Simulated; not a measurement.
# Collinear magnetic orders of GdIn5Rh, part 2 of 2

Does GdIn5Rh prefer parallel or opposed moments?

Plane-wave spin-polarised DFT; first run at PBEsol with U = 6 eV on Gd f; each input names its own settings.

So far, largest site moment (μB): step 2 (run 1 (ferro +)) 7.13.

In doubt: couplings from runs with rigid moments are approximate, which bears on exchange couplings and what follows from them.

### Step 3. Run 2 (antiferro q=(1/2,1/2,0) +−)

Level of this step: PBEsol with U = 6 eV on Gd f; plane-wave spin-polarised DFT, collinear, default PAW files, self-consistent single point.

Wavevectors q are in fractions of the reciprocal vectors of the first cell as typed.

Now an order with opposed moments, at the same cutoff and smearing.

The cell is doubled to 14 atoms to hold this order.

File input.yaml:

```yaml
crystal:
  lattice:
    - [9.29170258, 0.0, 0.0]
    - [4.64585129, 4.64585129, 0.0]
    - [0.0, 0.0, 7.47232489]
  atoms:
    - { symbol: Gd, position: [0.0, 0.0, 0.0], spin: 7.0 }
    - { symbol: Gd, position: [0.5, 0.0, 0.0], spin: -7.0 }
    - { symbol: In, position: [0.75, 0.5, 0.30212564] }
    - { symbol: In, position: [0.25, 0.5, 0.30212564] }
    - { symbol: In, position: [0.75, 0.5, 0.69787436] }
    - { symbol: In, position: [0.25, 0.5, 0.69787436] }
    - { symbol: In, position: [0.25, 0.0, 0.30212564] }
    - { symbol: In, position: [0.75, 0.0, 0.30212564] }
    - { symbol: In, position: [0.25, 0.0, 0.69787436] }
    - { symbol: In, position: [0.75, 0.0, 0.69787436] }
    - { symbol: In, position: [0.0, 0.5, 0.0] }
    - { symbol: In, position: [0.5, 0.5, 0.0] }
    - { symbol: Rh, position: [0.0, 0.0, 0.5] }
    - { symbol: Rh, position: [0.5, 0.0, 0.5] }
magnetization:
  spin_polarized: true
kpoints:
  mp_grid: { grid: [4, 8, 6] }
hamiltonian:
  xc: pbesol
  hubbard: { sites: [{ species: Gd, l: f, u_eff: 6.0 }] }
scf:
  occupations: { method: fermi_dirac, width: 0.15 }
  lower_state_search: "off"
checkpoint:
  write: ground.run
  compress: false
  write_wavefunctions: false
  write_every: 100000
```

The run is started by

```console
$ dft run input.yaml --threads 8 --pin off --max-ram 15360MiB --backend cpu --events-out ev --progress --plain --runs-dir out
```

Numbers of over 12 decimals in the logs are rounded to 6 here.

What it wrote:

```text
[...]
Crystal: 14 atoms, lattice volume = 322.564 Å³
Basis set: ecut = 420 eV, 6325 PW (Γ)
Bands: 129, of which v1, the nominal top of the filled ones, is band 100 counted from 1 (99 counted from 0)
Symmetry: 16 space group operations
[...]
k-points: 36 of 192
[...]
Starting moments: Σ|m| = 14 μB on 2 of 14 sites
Starting magnetic order: antiferromagnet; a translation exchanges its spin sublattices: spin-degenerate at every k-point
[...]
SCF iter   1: F=—  HF=-86440.568458 eV  |F-HF|=—  |Δ(HF+E_count)|=         —  Δρ=2.93e-1 (↑2.93e-1 ↓2.93e-1)  dr2=2.03e3  dr2_m=4.29e1  M=0.000 μB ∫|m|=3.620 μB  β_m=0.30  ethr=3.10e-3  ⟨swp⟩=6.3  Hψ=17579  notcnv=0  defer=27
[...]
SCF iter  18: F=-86394.013089 eV  HF=-86394.013089 eV  |F-HF|=4.38e-8  |Δ(HF+E_count)|=   1.96e-8  Δρ=1.67e-6 (↑1.67e-6 ↓1.67e-6)  dr2=7.93e-8  dr2_m=6.13e-10  M=0.000 μB ∫|m|=14.772 μB  ethr=5.00e-11  ⟨swp⟩=9.8  Hψ=21131  notcnv=0
SCF 1, on 129 bands, converged in 18 iterations: F = -86394.013089 eV; the run's SCF on all bands comes behind
[...]
SCF converged after 18 iterations
Magnetization: 0.0000 μB (100.0000 up, 100.0000 down)
Absolute magnetization: 14.7819 μB (∫|ρ↑−ρ↓|, with the PAW one-centre terms)
[...]
Per-site moments (μB) at R_I (Å): [(7.147563, 1.336185), (-7.147563, 1.336185), (1.1310804750610887e-16, 1.135851), (9.382496151006416e-17, 1.135851), (2.8387125998016023e-16, 1.135851), (-1.494466171331725e-16, 1.135851), (3.377253729789098e-18, 1.135851), (6.389430319553403e-17, 1.135851), (1.9510760513064485e-16, 1.135851), (1.480257590282372e-16, 1.135851), (1.6268503185971124e-15, 1.336185), (-1.6268503185971124e-15, 1.336185), (0.010488, 1.135851), (-0.010488, 1.135851)]
Free energy (F): -86394.013089 eV
[...]
Internal energy: -86393.644238 eV  (E = F + TS)
E sigma→0 (E₀):  -86393.828664 eV
Entropy (-TS):   -0.368851 eV (-26.346 meV/atom)
Fermi energy:    12.804563 eV
[...]
--- Band table (eV; the first three rows and the last of 72) ---
  k-point 0 ↑: bands = [... 96 lower, 11.1228, 11.5064, 11.5064, 12.0514, 13.0702, 13.3958, 13.3958, 14.0263, ... 25 higher]
  k-point 1 ↑: bands = [... 96 lower, 11.1116, 11.5946, 11.5946, 12.3462, 13.0820, 13.1378, 13.2375, 13.2375, ... 25 higher]
  k-point 2 ↑: bands = [... 96 lower, 11.3629, 11.8180, 11.8180, 12.0636, 12.7767, 13.0083, 13.0083, 13.3546, ... 25 higher]
  k-point 35 ↓: bands = [... 96 lower, 11.6117, 12.3493, 12.3535, 13.1796, 13.2705, 13.3052, 13.5287, 13.7098, ... 25 higher]
Bands: 132, of which v1, the nominal top of the filled ones, is band 100 counted from 1 (99 counted from 0)
[...]
SCF iter   3: F=-86394.013089 eV  HF=-86394.013089 eV  |F-HF|=1.06e-8  |Δ(HF+E_count)|=  1.46e-11  Δρ=7.09e-7 (↑7.09e-7 ↓7.09e-7)  dr2=1.85e-8  dr2_m=2.94e-11  M=0.000 μB ∫|m|=14.772 μB  ethr=2.56e-11  ⟨swp⟩=1.0  Hψ=12137  notcnv=0
SCF 2 converged in 3 iterations: F = -86394.013089 eV  dr2 = 1.85e-8
SCF converged after 21 iterations (18 of them on 129 bands)
Magnetization: 0.0000 μB (100.0000 up, 100.0000 down)
Absolute magnetization: 14.7819 μB (∫|ρ↑−ρ↓|, with the PAW one-centre terms)
[...]
Per-site moments (μB) at R_I (Å): [(7.147565, 1.336185), (-7.147565, 1.336185), (-2.4193438646922466e-16, 1.135851), (2.9329422428788506e-16, 1.135851), (2.732658332089228e-16, 1.135851), (-1.6188159665533282e-16, 1.135851), (3.9331157455341115e-17, 1.135851), (1.0007138593968714e-16, 1.135851), (-6.455543089221871e-17, 1.135851), (9.692311543589699e-17, 1.135851), (-3.471265649867485e-16, 1.336185), (3.471265649867485e-16, 1.336185), (0.010487, 1.135851), (-0.010487, 1.135851)]
Free energy (F): -86394.013089 eV
[...]
Internal energy: -86393.644238 eV  (E = F + TS)
E sigma→0 (E₀):  -86393.828663 eV
Entropy (-TS):   -0.368851 eV (-26.347 meV/atom)
Fermi energy:    12.804571 eV
[...]
--- Band table (eV; the first three rows and the last of 72) ---
  k-point 0 ↑: bands = [... 96 lower, 11.1228, 11.5064, 11.5064, 12.0514, 13.0702, 13.3958, 13.3958, 14.0263, ... 28 higher]
  k-point 1 ↑: bands = [... 96 lower, 11.1116, 11.5946, 11.5946, 12.3462, 13.0820, 13.1377, 13.2375, 13.2375, ... 28 higher]
  k-point 2 ↑: bands = [... 96 lower, 11.3629, 11.8180, 11.8180, 12.0636, 12.7767, 13.0083, 13.0083, 13.3546, ... 28 higher]
  k-point 35 ↓: bands = [... 96 lower, 11.6117, 12.3493, 12.3535, 13.1796, 13.2705, 13.3052, 13.5287, 13.7098, ... 28 higher]
Occupation matrices written to <dir>
```

Run time: 38 s. Hardware: 8 threads of Arm Neoverse V2, shared host; peak memory 3.7 GiB.

Site moment by atom:

```csv
atom,site moment (μB)
Gd1,7.15
Gd2,-7.15
In3,0.00
In4,0.00
In5,0.00
In6,0.00
In7,0.00
In8,0.00
In9,0.00
In10,0.00
In11,0.00
In12,0.00
Rh13,0.01
Rh14,-0.01
```

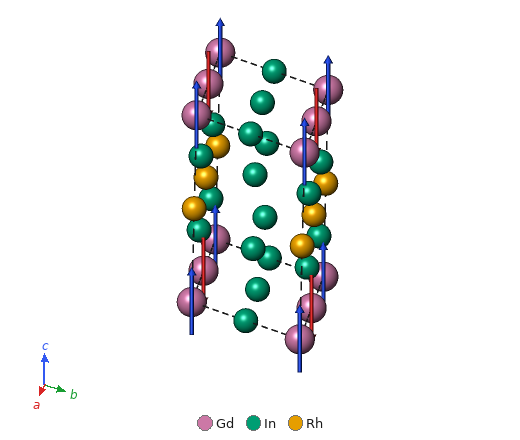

Site moment as arrows, the longest 7.15 μB. Up and down stand for the sign. Arrows give size and sign along the axis of quantisation, drawn up and down the page. The two directions have two colours. Some periodic images of atoms are drawn too.

The run ends antiferromagnetic, with moments up to 7.15 μB, 0.641 meV an atom below the first run in free energy.

### Step 4. Start 3: antiferro q=(0,1/2,0) +−

The density is converged from the given moments; the state reached depends on that start.

This order needs a doubled cell of 14 atoms.

This run holds the same structure in another cell (a 9.292 → 4.646 Å, b 6.570 → 9.292 Å, γ 45.0 → 90.0°).

input.yaml, the sections that differ from step 3:

```yaml
crystal:
  lattice:
    - [4.64585129, 0.0, 0.0]
    - [0.0, 9.29170258, 0.0]
    - [0.0, 0.0, 7.47232489]
  atoms:
    - { symbol: Gd, position: [0.0, 0.0, 0.0], spin: 7.0 }
    - { symbol: Gd, position: [0.0, 0.5, 0.0], spin: -7.0 }
    - { symbol: In, position: [0.0, 0.25, 0.30212564] }
    - { symbol: In, position: [0.0, 0.75, 0.30212564] }
    - { symbol: In, position: [0.0, 0.25, 0.69787436] }
    - { symbol: In, position: [0.0, 0.75, 0.69787436] }
    - { symbol: In, position: [0.5, 0.0, 0.30212564] }
    - { symbol: In, position: [0.5, 0.5, 0.30212564] }
    - { symbol: In, position: [0.5, 0.0, 0.69787436] }
    - { symbol: In, position: [0.5, 0.5, 0.69787436] }
    - { symbol: In, position: [0.5, 0.25, 0.0] }
    - { symbol: In, position: [0.5, 0.75, 0.0] }
    - { symbol: Rh, position: [0.0, 0.0, 0.5] }
    - { symbol: Rh, position: [0.0, 0.5, 0.5] }
kpoints:
  mp_grid: { grid: [8, 4, 6] }
# magnetization, hamiltonian, scf, checkpoint: as in step 3
```

What it wrote:

```text
[...]
Crystal: 14 atoms, lattice volume = 322.564 Å³
Basis set: ecut = 420 eV, 6333 PW (Γ)
Bands: 129, of which v1, the nominal top of the filled ones, is band 100 counted from 1 (99 counted from 0)
Symmetry: 8 space group operations
[...]
k-points: 60 of 192
[...]
Starting moments: Σ|m| = 14 μB on 2 of 14 sites
[...]
k-point 1 ↑: bands = [... 96 lower, 12.3452, 12.9366, 13.0817, 13.2265, 13.2522, 13.5860, 14.2924, 14.5490, ... 28 higher]
  k-point 2 ↑: bands = [... 96 lower, 12.0640, 12.5233, 12.7740, 13.0004, 13.0108, 13.2226, 13.6655, 14.1199, ... 28 higher]
  k-point 59 ↓: bands = [... 96 lower, 11.3289, 11.4027, 11.4518, 12.2670, 12.3833, 13.0895, 13.1814, 13.5714, ... 28 higher]
Occupation matrices written to <dir>
[key lines of the parts left out:]
SCF converged after 21 iterations (18 of them on 129 bands)
Magnetization: 0.0000 μB (100.0000 up, 100.0000 down)
Free energy (F): -86394.020454 eV
Fermi energy:    12.804397 eV
```

Run time: 59 s. Hardware: 8 threads; peak memory 4.8 GiB; 7.7 min of CPU time.

Site moment by atom:

```csv
atom,site moment (μB)
Gd1,7.15
Gd2,-7.15
In3,0.00
In4,0.00
In5,0.00
In6,0.00
In7,-0.01
In8,0.01
In9,-0.01
In10,0.01
In11,0.00
In12,0.00
Rh13,0.01
Rh14,-0.01
```

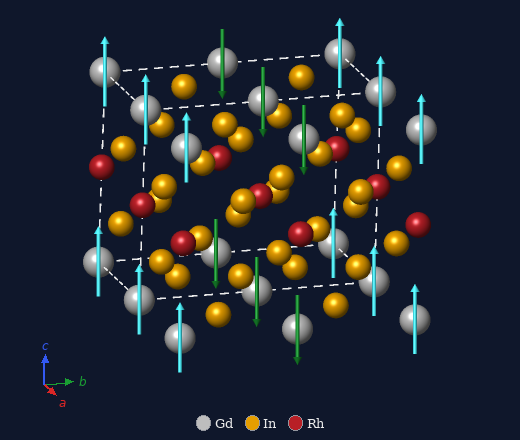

Site moment as arrows, the longest 7.15 μB. Up and down stand for the sign. Arrows give size and sign along the axis of quantisation, drawn up and down the page. The two directions have two colours. 2×1×1 cells are drawn. Some periodic images of atoms are drawn too.

The run ends antiferromagnetic, with moments up to 7.15 μB, 1.17 meV an atom below the first run in free energy.

### Step 5. Energies of the orders

Lowest of the starts tried; no proof of the ground state. Ranking, by row:

```csv
typed order,final state,order kept,energy over the lowest (meV an atom),energy (meV a magnetic atom),largest moment (μB),net moment (μB a cell),atoms
"antiferro q=(0,1/2,0) +-",antiferromagnetic,yes,0,0,7.155,0,14
"antiferro q=(1/2,1/2,0) +-",antiferromagnetic,yes,0.526,3.683,7.148,0,14
ferro +,ferromagnetic,yes,1.167,8.171,7.127,7.118,7
```

### Step 6. Against a Heisenberg model

Couplings from a run on the lowest state (rigid moments), the nearest shells, then any above a tenth of the largest J:

```csv
pair,distance (Å),mean J (meV),range within the shell (meV)
Gd–Gd,4.65,-0.638,0.12
Gd–Gd,6.57,-0.687,0
Gd–Gd,7.47,-0.312,0
Gd–Gd,8.80,0.00741,0
Gd–Gd,9.29,0.0179,0
Gd–Gd,9.95,0.0180,0
```

With E = −Σ J e·e over ordered pairs, summed pair by pair out to 10.39 Å, the orders cost (meV a magnetic atom):

```csv
typed order,self-consistent,from the couplings
"antiferro q=(0,1/2,0) +-",0.0,0.0
"antiferro q=(1/2,1/2,0) +-",3.7,3.1
ferro +,8.2,7.9
```

### Step 7. Summary of results

```json
{"lowest state found": "antiferromagnetic (typed antiferro q=(0,1/2,0) +−)", "largest site moment in that state": "7.15 μB", "net moment a cell in that state": "0 μB", "next state": "antiferromagnetic, 3.68 meV a magnetic atom higher"}
```

Of the runs that finished, the antiferromagnetic state from the start «antiferro q=(0,1/2,0) +−» lies lowest, with moments up to 7.15 μB, 3.7 meV a magnetic atom below the next, another antiferromagnetic state. The moments on Gd change by no more than 1 % between the orders, so they keep their size. A coupling run on the lowest state with moments reads a negative rotation (-5.6 meV a cell at q = (0.00, 0.00, -0.50) of its cell, a point of a coarse mesh), so another order, collinear or not, may lie lower; for orders in the ranking the self-consistent energies outweigh this reading. The couplings rank the orders as the self-consistent runs do; the largest miss is 0.615 meV, on an order at 3.68 meV.

**Limits.** Only free energies at a smearing of 0.15 eV are compared; with states at the Fermi level the differences shift at zero width. Only 3 distinct end states were reached, which is no proof of the ground state: further patterns and wavevectors are not in the ranking. The cell is a computed entry of a database, at its computed volume; whether it is the phase that this substance takes at low temperature was not checked, so the results belong to this structure alone. The program's own search for lower states was off in the run that this rests on. The 4f shell is half filled, so it carries no orbital moment to first order.

[Logs and program files are shortened in this print: banners, set-up blocks, solver, clock and traceback lines can be left out without a mark of their own.]

[Logs are printed without paths, hosts, clocks, repeated set-up lines and the standing remarks that a program may print on its own settings, such as how far it seeks lower states.]

[Hosts, paths, dates, database ids (printed as entryN), source tags and the programs' standing remarks are cut or masked in the printed files.]

[Where a cell is said to come from a database of computed structures, the database is the Materials Project.]
